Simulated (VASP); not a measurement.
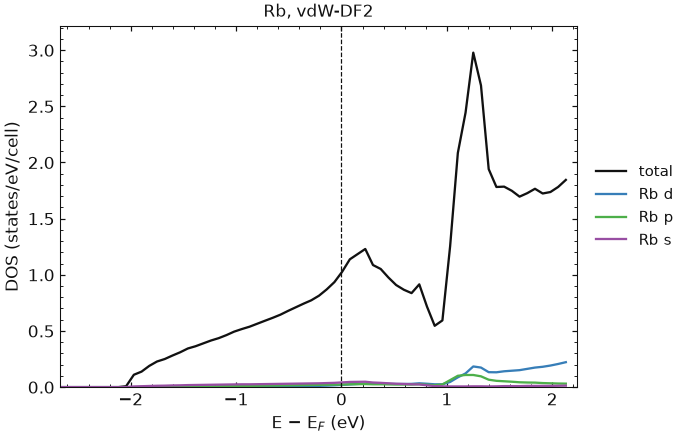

Density of states. Energies are counted from the Fermi level. The partial curves are projected inside the PAW spheres; the rest of the total lies in parts that aren't drawn and between the spheres.

Calculation on bcc Rb, space group Im-3m (No. 229), 1 atom in the primitive cell; cubic a = 5.605 Å.

Level of theory: vdW-DF2, VASP PAW PBE potentials, release 64 (Rb_sv), no spin polarisation, no spin-orbit coupling, 7×7×7 k mesh in the self-consistent step, 520 eV cutoff, Methfessel-Paxton smearing of 0.1 eV; code VASP 6.6.1.

Metal or insulator, and how many states lie at the Fermi level?

Answer. It is a metal. The density of states at the Fermi level is about 1 per eV and cell (mean within 0.25 eV).

The density of states was taken on a 11×11×11 mesh. The PAW data sets were made with another functional.

Timing: the VASP run behind this took 2.1 min (wall time) on one MPI rank of Intel Xeon Platinum 8488C (Sapphire Rapids). Command: `mpirun -np 1 vasp_std > vasp.out`. The host was shared with other jobs.
